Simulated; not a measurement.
# Single-point calculation of SrCl2

System: SrCl2 (Fm-3m, 3 atoms in the cell).
Method: DFT, PBE, plane waves, PAW, spin-polarised.

The structure derives from an entry of the Crystallography Open Database.

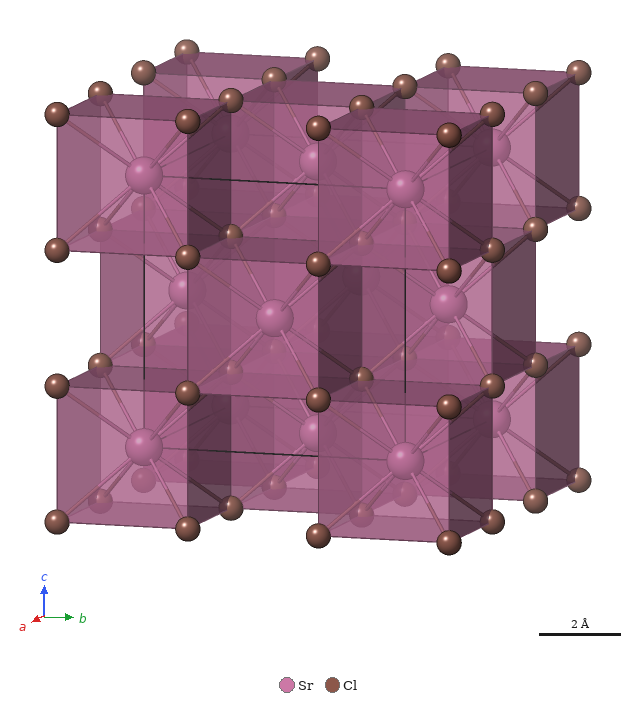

The structure (polyhedral view of the cell 4 times as large as that of the calculation, set on its symmetry axes, seen slightly off an axis; polyhedra are completed across the faces of the cell).

### The input
```yaml
crystal:
  lattice:
    - [0.0, 3.4103015867, 3.4103015867]
    - [3.4103015867, 0.0, 3.4103015867]
    - [3.4103015867, 3.4103015867, 0.0]
  atoms:
    - { symbol: Sr, position: [0.0, 0.0, 0.0], spin: 0.2 }
    - { symbol: Cl, position: [0.25, 0.25, 0.25], spin: 0.2 }
    - { symbol: Cl, position: [0.75, 0.75, 0.75], spin: 0.2 }
basis:
  ecutwfc: 420
kpoints:
  mp_grid: { grid: [6, 6, 6] }
hamiltonian:
  xc: pbe
scf:
  occupations: { method: gaussian, width: 0.02 }
output:
  forces: true
  eigenvalues: true
  stress: true
magnetization:
  spin_polarized: true
```

Hardware: 1 thread of Arm Neoverse V1, 24 GiB of memory available, shared host.

Command:
```bash
dft run input.yaml --threads 1 --pin off --max-ram 2560MiB --backend cpu --events-out ev --progress --plain --runs-dir out
```

### Log
```
Engine: dft, aarch64-unknown-linux-gnu
Pseudopotentials: kind: paw
Pseudopotential: Sr, paw, valence charge 10, recommended cutoff 420 eV (normal), Sr.paw
Pseudopotential: Cl, paw, valence charge 7, recommended cutoff 420 eV (normal), Cl.paw
Functional definition: PBE
  parameter kappa = 0.804
  parameter beta = 0.06672455060314922
  exchange = pbe_x(kappa = kappa, mu = beta*pi^2/3)
  correlation = pbe_c(beta = beta)
Crystal: 3 atoms, lattice volume = 79.325 Å³
Basis set: ecut = 420 eV, 1471 PW (Γ), exchange–correlation on 72×72×72 points (8 copies of the dense FFT grid, shifted against one another)
Bands: 17, of which v1, the nominal top of the filled ones, is band 12 counted from 1 (11 counted from 0)
Symmetry: 48 space group operations
Space group: Fm-3m (ITA 225), of the structure as read, at distance tolerance 4.3e-5 Å
Magnetic group: BNS 225.116 (UNI 1618), of the structure as read, at distance tolerance 4.3e-5 Å
k-points: 16 of 216
Non-local potential: Sr, projectors of the file, l = 0: 3, l = 1: 2, l = 2: 2
Non-local potential: Cl, projectors of the file, l = 0: 2, l = 1: 2, l = 2: 2
PAW form: soft (Blöchl's): semilocal exchange-correlation on the pseudo side does not see the compensation charge
PAW one-centre angular grid: Sr, 110 points (default); XC on 64 Gauss nodes
PAW one-centre angular grid: Cl, 110 points (default); XC on 64 Gauss nodes
Initial density: superposition of atomic densities (chi_scale 0.1, normalization cell, long waves kept (reshape's long-wave potential 0.00 eV rms))
Starting moments: Σ|m| = 0.6 μB on 3 of 3 sites
Initial wavefunctions: pseudopotential atomic-orbital guess
Functional: x = pbe(κ = 0.804, μ = 0.2195149727645171), c = pbe(β = 0.06672455060314922)
SCF iter   1: F=—  HF=-5711.739952 eV  |F-HF|=—  |Δ(HF+E_count)|=         —  Δρ=2.34e-2 (↑2.15e-2 ↓2.34e-2)  dr2=2.74e0  dr2_m=3.23e-2  M=0.000 μB ∫|m|=0.039 μB  β_m=0.30  ethr=3.10e-3  ⟨swp⟩=9.2  Hψ=4021  notcnv=0
preconditioner: auto → none  [insulator: Δε(μ)=4.007 eV  Ē_g=13.910 eV  σ=0.020 eV  W_gap=1.00  n_scr=14 (ndim 8)  ℏωp=19.6 eV  f_vac=0.007  D(μ)=0.00/eV (n_scr^D=0)  ε∞_Penn≈3.0]
SCF iter   2: F=—  HF=-5710.813297 eV  |F-HF|=—  |Δ(HF+E_count)|=   9.27e-1  Δρ=1.20e-2 (↑8.66e-3 ↓1.20e-2)  dr2=5.22e-1  dr2_m=1.64e-2  M=0.000 μB ∫|m|=0.029 μB  β_m=0.30  ethr=3.10e-3  ⟨swp⟩=3.0  Hψ=1393  notcnv=0  defer=32
SCF iter   3: F=—  HF=-5710.630038 eV  |F-HF|=—  |Δ(HF+E_count)|=   1.83e-1  Δρ=6.01e-3 (↑3.81e-3 ↓6.01e-3)  dr2=5.62e-2  dr2_m=8.26e-3  M=0.000 μB ∫|m|=0.021 μB  β_m=0.30  ethr=2.17e-3  ⟨swp⟩=3.1  Hψ=1163  notcnv=0  defer=32
SCF iter   4: F=—  HF=-5710.636512 eV  |F-HF|=—  |Δ(HF+E_count)|=   6.47e-3  Δρ=3.17e-3 (↑3.17e-3 ↓2.75e-3)  dr2=6.21e-3  dr2_m=4.18e-3  M=0.000 μB ∫|m|=0.016 μB  β_m=0.30  ethr=2.34e-4  ⟨swp⟩=3.0  Hψ=1090  notcnv=0  defer=32
SCF iter   5: F=—  HF=-5710.639897 eV  |F-HF|=—  |Δ(HF+E_count)|=   3.38e-3  Δρ=1.95e-3 (↑1.95e-3 ↓1.61e-3)  dr2=9.00e-4  dr2_m=2.12e-3  M=0.000 μB ∫|m|=0.012 μB  β_m=0.30  ethr=2.59e-5  ⟨swp⟩=3.1  Hψ=1127  notcnv=0  defer=32
SCF iter   6: F=—  HF=-5710.640696 eV  |F-HF|=—  |Δ(HF+E_count)|=   7.99e-4  Δρ=1.24e-3 (↑1.24e-3 ↓1.21e-3)  dr2=3.27e-5  dr2_m=1.08e-3  M=0.000 μB ∫|m|=0.009 μB  β_m=0.30  ethr=3.75e-6  ⟨swp⟩=2.0  Hψ=824  notcnv=0  defer=32
SCF iter   7: F=—  HF=-5710.641118 eV  |F-HF|=—  |Δ(HF+E_count)|=   4.21e-4  Δρ=8.85e-4 (↑8.63e-4 ↓8.85e-4)  dr2=1.99e-5  dr2_m=5.53e-4  M=0.000 μB ∫|m|=0.007 μB  β_m=0.30  ethr=1.36e-7  ⟨swp⟩=2.2  Hψ=939  notcnv=0  defer=30
Mixer restart at iter 7: flushing history
spin-set hold released at iteration 7 (site moments contracting): the magnetisation degrees of freedom join the quasi-Newton model from the next iteration; the mixer history was flushed
SCF iter   8: F=—  HF=-5710.641302 eV  |F-HF|=—  |Δ(HF+E_count)|=   1.85e-4  Δρ=6.26e-4 (↑6.26e-4 ↓6.24e-4)  dr2=3.93e-6  dr2_m=2.84e-4  M=0.000 μB ∫|m|=0.005 μB  β_m=0.65  ethr=8.28e-8  ⟨swp⟩=2.0  Hψ=711  notcnv=0  defer=30
SCF iter   9: F=—  HF=-5710.641501 eV  |F-HF|=—  |Δ(HF+E_count)|=   1.98e-4  Δρ=5.63e-5 (↑1.24e-5 ↓5.63e-5)  dr2=3.49e-6  dr2_m=6.38e-7  M=0.000 μB ∫|m|=0.001 μB  β_m=0.58  ethr=1.64e-8  ⟨swp⟩=3.1  Hψ=1015  notcnv=0  defer=30
SCF iter  10: F=—  HF=-5710.641517 eV  |F-HF|=—  |Δ(HF+E_count)|=   1.61e-5  Δρ=1.52e-5 (↑1.52e-5 ↓1.37e-5)  dr2=1.55e-8  dr2_m=1.49e-7  M=0.000 μB ∫|m|=0.000 μB  β_m=0.79  ethr=4.17e-10  ⟨swp⟩=11.7  Hψ=3384  notcnv=0
SCF iter  11: F=—  HF=-5710.641517 eV  |F-HF|=—  |Δ(HF+E_count)|=   2.88e-7  Δρ=4.74e-6 (↑3.33e-6 ↓4.74e-6)  dr2=3.28e-9  dr2_m=1.17e-8  M=0.000 μB ∫|m|=0.000 μB  β_m=0.89  ethr=6.47e-11  ⟨swp⟩=4.7  Hψ=1884  notcnv=0
SCF iter  12: F=—  HF=-5710.641517 eV  |F-HF|=—  |Δ(HF+E_count)|=   2.05e-8  Δρ=3.40e-7 (↑3.40e-7 ↓3.31e-7)  dr2=2.29e-10  dr2_m=2.84e-11  M=0.000 μB ∫|m|=0.000 μB  β_m=0.81  ethr=1.37e-11  ⟨swp⟩=4.1  Hψ=1662  notcnv=0
SCF iter  13: F=-5710.641517 eV  HF=-5710.641517 eV  |F-HF|=2.73e-12  |Δ(HF+E_count)|=  6.55e-11  Δρ=6.78e-8 (↑5.24e-8 ↓6.78e-8)  dr2=1.20e-12  dr2_m=2.36e-12  M=0.000 μB ∫|m|=0.000 μB  ethr=1.00e-12  ⟨swp⟩=2.3  Hψ=1104  notcnv=0
SCF 1 converged in 13 iterations: F = -5710.641517 eV  dr2 = 1.20e-12
  greatest PAW one-centre occupation: 0.987 electrons in one spin orbital (limit 2), on the Sr atom at site 0 (counted from 0), in its partial waves of l = 0
```

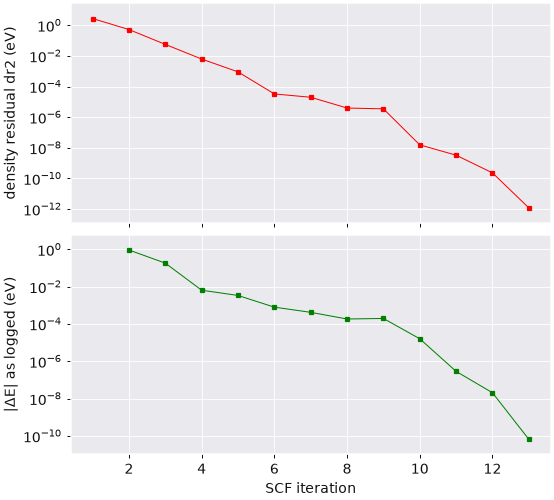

Convergence of the self-consistent field: density residual dr2 and size of the energy change against the SCF iteration. The residual falls at every step.

```
WARN: the starting moments were not kept: the SCF closed with an absolute magnetisation of 1.5e-6 μB, where they sum to 0.6 μB in size (3 sites). That is at most 0.1 of that sum. Measured as dr2_m measures the in/out step, that magnetisation stands 2.1e-13 eV from none, at or under the dr2_threshold of 1.0e-7 eV: it is no larger than a step whose dr2_m would equal this threshold. The system may hold no moment; this SCF shows only that its start led to no more than that. To try another start: raise the starting moments (crystal.atoms[].spin, magnetization.per_species, magnetization.initial_magnetization, or on a non-collinear deck that types none of these the spinor_matrix: blocks that start its atoms; where the total moment is fixed, keep their sum and leave initial_magnetization as it is; typed ones take the place of any that the run laid by itself, positive ones on a crystal's lanthanoids without a Hubbard term where scf.initial_density.shell_occupations: [] is typed) or, if the notice of its spin-set hold's release reads "site moments contracting" or "site moments show no strong build", lengthen the hold (scf.mixing.spin_hold: { on: { confirm: 4 } }). Each may lead to a state that holds a moment. A second SCF, from the converged charge density, with the starting moments and any scf.initial_density.shell_occupations laid on it anew, would have followed, and was not run: the deck does not ask for one (magnetization.retry_lost_moments is false, the default). To let it run, set magnetization.retry_lost_moments: true and run the deck again, where that key's refused combinations let it; where memory then withholds it, that run's warning says so.
SCF converged after 13 iterations
Magnetization: 0.0000 μB (12.0000 up, 12.0000 down)
Absolute magnetization: 0.0000 μB (∫|ρ↑−ρ↓|, with the PAW one-centre terms)
Spin contamination: 0.0000 ħ² per cell (⟨S²⟩ above its minimum at these occupations)
Per-site moments (μB) at R_I (Å): [(-4.197833788231733e-8, 1.218280721067539), (-2.426880874531792e-8, 1.2182807210675393), (-2.426880870389488e-8, 1.218280721067539)]
Free energy (F): -5710.641517 eV
Harris-Foulkes:  -5710.641517 eV  (|F-HF|=2.73e-12)
Internal energy: -5710.641517 eV  (E = F + TS)
E sigma→0 (E₀):  -5710.641517 eV
Fermi energy:    6.503899 eV
--- Per-component energies (eV) ---
  E_band       = -131.489632
  E_kinetic    = 571.172705
  E_local      = -1140.983953  (includes V_loc(G=0)·N_el)
  E_nonlocal   = 259.096857
  E_hartree    = 311.573375
  E_xc         = -390.029830
  E_vxc        = -409.324453  (∫ρ·V_xc dr)
  E_paw        = -4013.437245  (= ΣΔE_a)
  E_vpaw       = -34.597750  (= ΣTr[D̂ρ^β])
  E_aug_tail   = 0.000179  (compensation charges beyond the density's cutoff)
  E_ewald      = -1308.033606
  E_smearing   = -0.000000  (= −TS)
  E_closure    = -0.000000  (closes the sum)
  Σ components = -5710.641517   (vs F -5710.641517, Δ=0.00e0)
--- Forces (eV/Å), atoms counted from 1 ---
  atom   1  Sr    -0.00000000     0.00000000    -0.00000000
  atom   2  Cl     0.00000000    -0.00000000    -0.00000000
  atom   3  Cl    -0.00000000     0.00000000     0.00000000
  max |Σ_I F_I| component: 5.78e-19 eV/Å
--- Stress (GPa, compression-positive) ---
        3.980616       0.000000       0.000000
       -0.000000       3.980616      -0.000000
       -0.000000      -0.000000       3.980616
  P = ⅓ Tr σ = 3.9806 GPa (39.806 kbar)
--- Band table (eV; the first three rows and the last of 32) ---
  k-point 0 ↑: bands = ["-28.8363", "-10.8636", "-10.8636", "-10.8636", "-9.7496", "-8.7547", "1.4062", "1.4062", "1.4062", "3.4093", "3.4093", "3.4093", "9.3823", "9.8329", "9.8329", "12.8477", "12.8477"]
  k-point 1 ↑: bands = ["-28.8350", "-11.0184", "-10.8686", "-10.8686", "-9.5253", "-8.8197", "1.5193", "1.5193", "1.6248", "3.0715", "3.2417", "3.2417", "9.9945", "10.0793", "10.0793", "11.8978", "12.6943"]
  k-point 2 ↑: bands = ["-28.8325", "-11.2258", "-10.8785", "-10.8785", "-9.2880", "-8.8261", "1.8006", "1.8006", "2.0409", "2.5013", "2.8795", "2.8795", "10.4499", "10.4499", "10.7559", "12.1142", "12.6113"]
  k-point 15 ↓: bands = ["-28.8296", "-11.2924", "-11.0534", "-10.9115", "-8.9957", "-8.8009", "0.9411", "1.4867", "2.0777", "2.8563", "3.3861", "3.6904", "9.7381", "11.0594", "11.1606", "11.3858", "12.0920"]
```

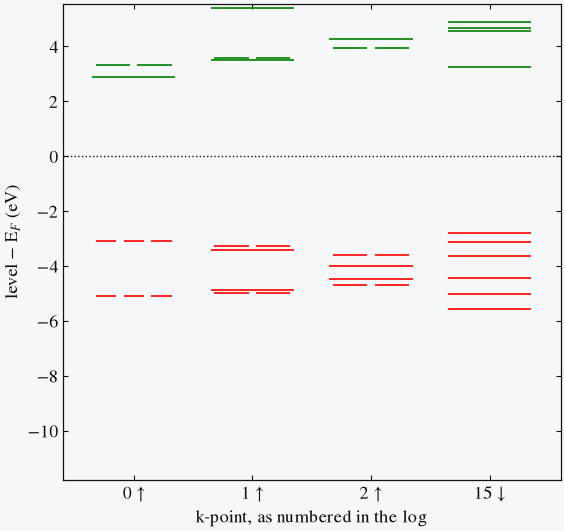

Kohn–Sham levels near the Fermi level (dotted) at the few k-points that the log prints; levels within 0.02 eV of each other stand side by side. Among these points the highest filled and lowest empty levels are 5.69 eV apart; the gap on the full mesh, 5.47 eV, has an edge at a point that isn't printed.

### Results in brief

| quantity | value |
| --- | --- |
| outcome | converged |
| space group (tolerance 0.01 Å) | Fm-3m (225) |
| electrons treated | 24 |
| free energy | −5710.6415 eV |
| Fermi energy | 6.504 eV |
| gap on the k-point mesh | 5.47 eV |
| net moment of the cell | 0.00 μB |
| integrated absolute moment | 0.00 μB |
| pressure | 3.98 GPa |
| largest force (length of the vector) | under 0.001 eV/Å |
| wall time | 5.1 s |
| peak memory | 0.32 GiB |

### Remarks

Settings chosen away from the usual ones: magnetization set to {"spin_polarized": true}. Warnings of the run: some starting moments were not kept.
